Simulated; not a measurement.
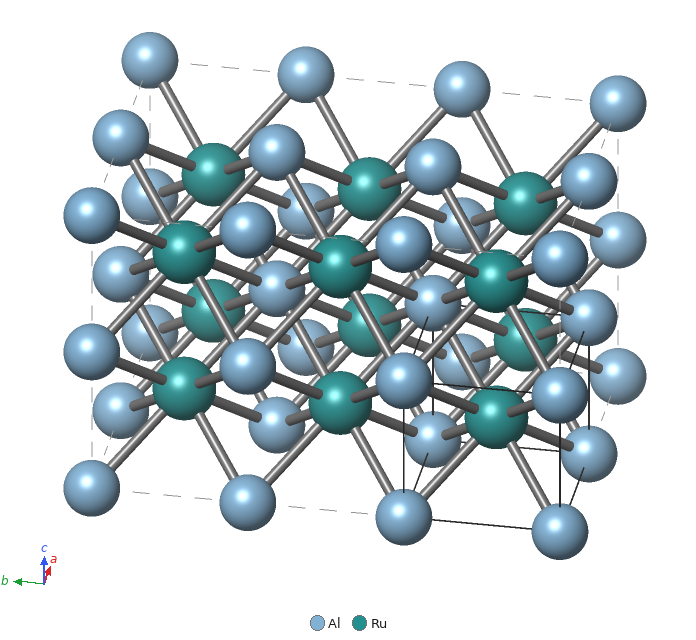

View from a general direction, drawn as a ball-and-stick model. The structure is repeated 2×3×2 times; solid lines mark one unit cell. Cell: a = 2.992 Å, b = 2.992 Å, c = 2.962 Å, α = 90.00°, β = 90.00°, γ = 90.00°.

- Its composition is AlRu.
- Strictly the space group is P4/mmm (No. 123, within 0.01 Å). It is a distorted form of a primitive cubic structure, space group Pm-3m (No. 221) within 0.25 Å: caesium chloride (CsCl, B2) type.
- With Z = 1, the cell contains 1 Al, 1 Ru.
- About every Al there are eight Ru in a cubic arrangement at about 2.6 Å. Each Ru has eight Al in a cubic arrangement at about 2.6 Å. Not all metal-metal contacts are counted.
- The bonds build a three-dimensional framework.

The cell started as a structure as deposited in the Crystallography Open Database. The cell was then strained or its atoms displaced on purpose. The atoms were relaxed in a fixed cell with the program, DFT, PBE, plane-wave PAW, scalar-relativistic, frozen cores.

At this level of theory the cell isn't at rest (compressed, at 5 GPa), so its distances can differ from those at equilibrium, the more so the softer the solid.

Time and hardware: the run behind this (2 atoms in its input) took 31 s of wall time on one thread of Intel Xeon at 2.5 GHz (Skylake/Cascade Lake), with a peak memory of 0.46 GiB. Command: `dft run input.yaml --threads 1 --pin off --max-ram 3072MiB --backend cpu --events-out ev --progress --plain --runs-dir out`. The host was shared, so the time is rough. The program was a development build.
